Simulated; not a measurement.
**CH5B2N: a spread of methods and bases**

How do the results and run time of CH5B2N respond when the settings are drawn wide?

Computed with an electronic-structure code, Gaussian basis. Level: the settings change from run to run.

1 further run of the same task is left out (it didn't finish).

**1. The geometry**

The structure was relaxed beforehand with PBE0-D4 in a triple-zeta def2 set.

SMILES `BBC=N`, 9 atoms, charge 0, spin multiplicity 1.

Atoms are counted from 1 here; the program's logs count them from 0.

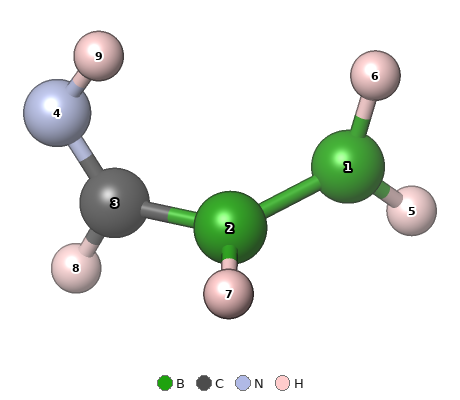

The geometry (boron green, carbon dark grey, nitrogen light blue, hydrogen pink); atoms are numbered from 1 in the order of the file.

**2. wB97M-V/aug-pcseg-2**

This run has density fitting with def2-universal-jkfit.

in.yaml

```yaml
crystal:
  periodic: [false, false, false]
  atoms:
    - {symbol: B, position_ang: [-0.625779, 1.257157, -0.702426]}
    - {symbol: B, position_ang: [0.513595, 0.107466, -0.477299]}
    - {symbol: C, position_ang: [0.236650, -1.215829, 0.305828]}
    - {symbol: N, position_ang: [0.118893, -1.301036, 1.571194]}
    - {symbol: H, position_ang: [-1.286914, 1.296087, -1.702107]}
    - {symbol: H, position_ang: [-0.852214, 2.101777, 0.118634]}
    - {symbol: H, position_ang: [1.631393, 0.251957, -0.898173]}
    - {symbol: H, position_ang: [0.183210, -2.163221, -0.248143]}
    - {symbol: H, position_ang: [0.169665, -0.380558, 2.015293]}
basis:
  gaussian: {orbitals: aug-pcseg-2, fitting: {mean_field: def2-universal-jkfit}}
hamiltonian: {xc: {name: wB97M-V}}
output: {forces: true}
```

Run with:

```console
> dft run in.yaml --threads 2 --pin off --events-out ev --progress --plain --max-ram 4352MiB
```

Log (excerpt; [...] marks lines left out):

```text
Functional definition: wB97M-V
  name "wB97M-V"
  cite "Mardirossian & Head-Gordon, J. Chem. Phys. 144, 214110 (2016) doi:10.1063/1.4952647"
  cite "Becke, J. Chem. Phys. 107, 8554 (1997) doi:10.1063/1.475007"
  cite "Vydrov & Van Voorhis, J. Chem. Phys. 133, 244103 (2010) doi:10.1063/1.3521275"
  # Of w^i u^j: cxij and so on, Table III.
[...]
  gx(w, u) = 1 - cx + cx01*u + cx10*w
  gss(w, u) = css00 + css04*u^4 + css10*w + css20*w^2 + css43*w^4*u^3
  gos(w, u) = cos00 + cos10*w + (cos20 + cos21*u)*w^2 + (cos60 + cos61*u)*w^6
[...]
      + integral(e_c_pw_mod_opposite_spin*gos(b97_w_opposite, b97_u_opposite)) + vv10(b, c)
392 factors; integrals over basis functions are off by at most 1.1e0 eV
392 factors; integrals over basis functions are off by at most 7.2e-3 eV
[...]
mean field -3957.99116660 eV, -145.4534925499 hartree, gradient 3.0e-5 eV, S^2 0.000000; 0 other end points of the search recorded, 0 dependent functions left out
[...]
reference -3957.99124019 eV, -145.4534952541 hartree; 14, 14 occupied and 285, 285 virtual orbitals, 392 factors
Total energy: -3957.99124019 eV, -145.4534952541 hartree
Atom 0 at    -0.625779     1.257157    -0.702426 Å, force    -0.154480     0.149161    -0.023743 eV/Å
Atom 1 at     0.513595     0.107466    -0.477299 Å, force     0.192884     0.065438    -0.093852 eV/Å
Atom 2 at     0.236650    -1.215829     0.305828 Å, force     0.001479    -0.121757    -0.080551 eV/Å
Atom 3 at     0.118893    -1.301036     1.571194 Å, force    -0.031612     0.051795     0.086218 eV/Å
Atom 4 at    -1.286914     1.296087    -1.702107 Å, force     0.096932    -0.018669     0.148849 eV/Å
Atom 5 at    -0.852214     2.101777     0.118634 Å, force     0.049157    -0.124907    -0.117341 eV/Å
Atom 6 at     1.631393     0.251957    -0.898173 Å, force    -0.168542    -0.018607     0.051609 eV/Å
Atom 7 at     0.183210    -2.163221    -0.248143 Å, force     0.013940     0.101767     0.082652 eV/Å
Atom 8 at     0.169665    -0.380558     2.015293 Å, force     0.000243    -0.084221    -0.053843 eV/Å
Dipole moment:     0.041768     0.289556    -0.318130 e Å
```

Run time: 31 s. Hardware: 2 threads of Arm Neoverse N1, shared host; peak memory 0.68 GiB.

Largest force 0.224 eV/Å, dipole 2.08 D.

**3. PBE/def2-mTZVPP**

Options: coordinates scaled by 0.92, D3(BJ) with three-body dispersion, high accuracy, the search for lower states set to light.

in.yaml

```yaml
crystal:
  periodic: [false, false, false]
  atoms:
    - {symbol: B, position_ang: [-0.575717, 1.156584, -0.646232]}
    - {symbol: B, position_ang: [0.472508, 0.098869, -0.439115]}
    - {symbol: C, position_ang: [0.217718, -1.118563, 0.281362]}
    - {symbol: N, position_ang: [0.109381, -1.196953, 1.445498]}
    - {symbol: H, position_ang: [-1.183960, 1.192400, -1.565938]}
    - {symbol: H, position_ang: [-0.784037, 1.933635, 0.109143]}
    - {symbol: H, position_ang: [1.500882, 0.231800, -0.826319]}
    - {symbol: H, position_ang: [0.168553, -1.990164, -0.228292]}
    - {symbol: H, position_ang: [0.156092, -0.350113, 1.854069]}
basis:
  gaussian: {orbitals: def2-mTZVPP}
hamiltonian: {xc: {name: PBE}, dispersion: d3bjatm}
accuracy: high
scf: {lower_state_search: light}
output: {forces: true}
```

The command is unchanged.

Log (excerpt; [...] marks lines left out):

```text
Functional definition: PBE
  name "PBE"
  cite "Perdew, Burke & Ernzerhof, Phys. Rev. Lett. 77, 3865 (1996) doi:10.1103/PhysRevLett.77.3865"
  parent pbe
[...]
2324 factors; integrals over basis functions are off by at most 3.4e-9 eV
[...]
mean field -3952.33594717 eV, -145.2456670688 hartree, gradient 9.7e-9 eV, S^2 0.000000; 0 other end points of the search recorded, 0 dependent functions left out
[...]
reference -3952.33595137 eV, -145.2456672232 hartree; 14, 14 occupied and 92, 92 virtual orbitals, 2324 factors
Total energy: -3952.49166098 eV, -145.2513894459 hartree
Atom 0 at    -0.575717     1.156584    -0.646232 Å, force     0.127942     0.024775    -0.074979 eV/Å
Atom 1 at     0.472508     0.098869    -0.439115 Å, force     0.216234     1.168909    -0.818984 eV/Å
Atom 2 at     0.217718    -1.118563     0.281362 Å, force     0.336470    -0.136897    -6.580423 eV/Å
Atom 3 at     0.109381    -1.196953     1.445498 Å, force    -1.039114    -4.264484     8.657736 eV/Å
Atom 4 at    -1.183960     1.192400    -1.565938 Å, force    -1.678567     0.156571    -2.496675 eV/Å
Atom 5 at    -0.784037     1.933635     0.109143 Å, force    -0.659742     2.107181     2.055826 eV/Å
Atom 6 at     1.500882     0.231800    -0.826319 Å, force     2.767147     0.340665    -1.027866 eV/Å
Atom 7 at     0.168553    -1.990164    -0.228292 Å, force    -0.207652    -3.500519    -2.371281 eV/Å
Atom 8 at     0.156092    -0.350113     1.854069 Å, force     0.137281     4.103800     2.656647 eV/Å
Dipole moment:     0.046190     0.210748    -0.232416 e Å
```

Wall time 9 s (2 threads of Arm Neoverse N1, shared host); peak memory 0.3 GiB.

Largest force 9.707 eV/Å, dipole 1.52 D.

**4. revPBE0/cc-pVTZ**

This run has density fitting with def2-universal-jkfit, finite nuclei.

in.yaml

```yaml
crystal:
  periodic: [false, false, false]
  atoms:
    - {symbol: B, position_ang: [-0.625779, 1.257157, -0.702426]}
    - {symbol: B, position_ang: [0.513595, 0.107466, -0.477299]}
    - {symbol: C, position_ang: [0.236650, -1.215829, 0.305828]}
    - {symbol: N, position_ang: [0.118893, -1.301036, 1.571194]}
    - {symbol: H, position_ang: [-1.286914, 1.296087, -1.702107]}
    - {symbol: H, position_ang: [-0.852214, 2.101777, 0.118634]}
    - {symbol: H, position_ang: [1.631393, 0.251957, -0.898173]}
    - {symbol: H, position_ang: [0.183210, -2.163221, -0.248143]}
    - {symbol: H, position_ang: [0.169665, -0.380558, 2.015293]}
basis:
  gaussian: {orbitals: cc-pVTZ, fitting: {mean_field: def2-universal-jkfit}, nuclear_model: gaussian}
hamiltonian: {xc: {name: revPBE0}}
output: {forces: true}
```

Launched as before.

Log (excerpt; [...] marks lines left out):

```text
Functional definition: revPBE0
  name "revPBE0"
  cite "Zhang & Yang, Phys. Rev. Lett. 80, 890 (1998) doi:10.1103/PhysRevLett.80.890"
  cite "Adamo & Barone, J. Chem. Phys. 110, 6158 (1999) doi:10.1063/1.478522"
  cite "Perdew, Burke & Ernzerhof, Phys. Rev. Lett. 77, 3865 (1996) doi:10.1103/PhysRevLett.77.3865"
[...]
392 factors; integrals over basis functions are off by at most 9.7e-1 eV
[...]
mean field -3958.26871341 eV, -145.4636922069 hartree, gradient 5.7e-5 eV, S^2 0.000000; 0 other end points of the search recorded, 0 dependent functions left out
[...]
reference -3958.26875021 eV, -145.4636935591 hartree; 14, 14 occupied and 176, 176 virtual orbitals, 392 factors
Total energy: -3958.26875021 eV, -145.4636935591 hartree
Atom 0 at    -0.625779     1.257157    -0.702426 Å, force    -0.086136     0.111391    -0.029459 eV/Å
Atom 1 at     0.513595     0.107466    -0.477299 Å, force     0.116742     0.017171    -0.060786 eV/Å
Atom 2 at     0.236650    -1.215829     0.305828 Å, force    -0.000802    -0.090601    -0.131128 eV/Å
Atom 3 at     0.118893    -1.301036     1.571194 Å, force    -0.021395    -0.051973     0.254893 eV/Å
Atom 4 at    -1.286914     1.296087    -1.702107 Å, force    -0.011649     0.004586    -0.009592 eV/Å
Atom 5 at    -0.852214     2.101777     0.118634 Å, force    -0.009506     0.012612     0.004155 eV/Å
Atom 6 at     1.631393     0.251957    -0.898173 Å, force     0.010674     0.003516    -0.004751 eV/Å
Atom 7 at     0.183210    -2.163221    -0.248143 Å, force     0.000262    -0.001006     0.002649 eV/Å
Atom 8 at     0.169665    -0.380558     2.015293 Å, force     0.001810    -0.005697    -0.025981 eV/Å
Dipole moment:     0.038277     0.256550    -0.275685 e Å
```

It took 3.3 s on 2 threads of Arm Neoverse N1, shared host.

Largest force 0.261 eV/Å, dipole 1.82 D.

**5. RPA/aug-pcseg-2**

Options: coordinates scaled by 1.12, correlated electrons set to outside_noble_gas.

in.yaml

```yaml
crystal:
  periodic: [false, false, false]
  atoms:
    - {symbol: B, position_ang: [-0.700873, 1.408016, -0.786717]}
    - {symbol: B, position_ang: [0.575227, 0.120362, -0.534575]}
    - {symbol: C, position_ang: [0.265047, -1.361729, 0.342527]}
    - {symbol: N, position_ang: [0.133160, -1.457160, 1.759737]}
    - {symbol: H, position_ang: [-1.441343, 1.451617, -1.906360]}
    - {symbol: H, position_ang: [-0.954480, 2.353990, 0.132870]}
    - {symbol: H, position_ang: [1.827160, 0.282192, -1.005954]}
    - {symbol: H, position_ang: [0.205195, -2.422808, -0.277921]}
    - {symbol: H, position_ang: [0.190025, -0.426225, 2.257128]}
basis:
  gaussian: {orbitals: aug-pcseg-2}
hamiltonian: {xc: {name: PBE0}}
correlation: {method: rpa, electrons: outside_noble_gas}
```

Same command.

Log (excerpt; [...] marks lines left out):

```text
Functional definition: PBE0
  name "PBE0"
  cite "Adamo & Barone, J. Chem. Phys. 110, 6158 (1999) doi:10.1063/1.478522"
  cite "Perdew, Burke & Ernzerhof, Phys. Rev. Lett. 77, 3865 (1996) doi:10.1103/PhysRevLett.77.3865"
  parent pbe
[...]
1819 factors; integrals over basis functions are off by at most 6.9e-4 eV
[...]
mean field -3952.49678949 eV, -145.2515779152 hartree, gradient 9.2e-6 eV, S^2 0.000000; 0 other end points of the search recorded, 0 dependent functions left out
4 core orbitals not correlated: weight in the atoms' cores, before any rotation towards them, 1.000 or more for the frozen orbitals, at most 0.000 for the correlated occupied ones
reference -3930.48670152 eV, -144.4427221014 hartree; 10, 10 occupied and 285, 285 virtual orbitals, 1819 factors
Total energy: -3954.76104769 eV, -145.3347878694 hartree
```

Run time: 28 s. Hardware: 2 threads of Arm Neoverse N1, shared host; peak memory 1.1 GiB.

**6. CCSD(T)/x2c-TZVPPall**

This run has atoms shaken by 0.08 Å, density fitting with def2-universal-jkfit, correlated electrons set to outside_noble_gas.

in.yaml

```yaml
crystal:
  periodic: [false, false, false]
  atoms:
    - {symbol: B, position_ang: [-0.422785, 1.166555, -0.852069]}
    - {symbol: B, position_ang: [0.500676, 0.055960, -0.612974]}
    - {symbol: C, position_ang: [0.239689, -1.373441, 0.281225]}
    - {symbol: N, position_ang: [0.211938, -1.307316, 1.608284]}
    - {symbol: H, position_ang: [-1.300102, 1.367656, -1.822317]}
    - {symbol: H, position_ang: [-0.928919, 2.027687, 0.164247]}
    - {symbol: H, position_ang: [1.574680, 0.270523, -0.809301]}
    - {symbol: H, position_ang: [0.165639, -2.210369, -0.264629]}
    - {symbol: H, position_ang: [0.128874, -0.328092, 2.004277]}
basis:
  gaussian: {orbitals: x2c-TZVPPall, fitting: {mean_field: def2-universal-jkfit}}
hamiltonian: {xc: {name: HF}}
correlation: {method: ccsd_t, electrons: outside_noble_gas}
```

Launched as before.

Log (excerpt; [...] marks lines left out):

```text
Functional definition: HF
  name "HF"
  cite "Fock, Z. Phys. 61, 126 (1930) doi:10.1007/BF01340294"
  parent pbe
[...]
392 factors; integrals over basis functions are off by at most 1.1e0 eV
[...]
mean field -3933.37142171 eV, -144.5487336131 hartree, gradient 1.4e-6 eV, S^2 0.000000; 0 other end points of the search recorded, 0 dependent functions left out; unrestricted orbitals would lower it
[...]
4 core orbitals not correlated: weight in the atoms' cores, before any rotation towards them, 1.000 or more for the frozen orbitals, at most 0.000 for the correlated occupied ones
reference -3933.37142171 eV, -144.5487336131 hartree; 10, 10 occupied and 180, 180 virtual orbitals, 392 factors
second order -15.31001863 eV of doubles, -0.00000000 eV of singles
cycle   1  -15.85355795 eV  change   -5.4e-1 eV  update   1.1e-1
[...]
cycle  13  -16.50303221 eV  change   -9.2e-6 eV  update   7.6e-6
perturbative correction -0.75767109 eV, -0.0278438990 hartree
Total energy: -3950.63212501 eV, -145.1830527596 hartree
Relativity: scalar
```

Run time: 73 s. Hardware: 2 threads of Arm Neoverse N1, shared host; peak memory 1.8 GiB.

T1 0.019.

(Continued in part 2 of 2.)
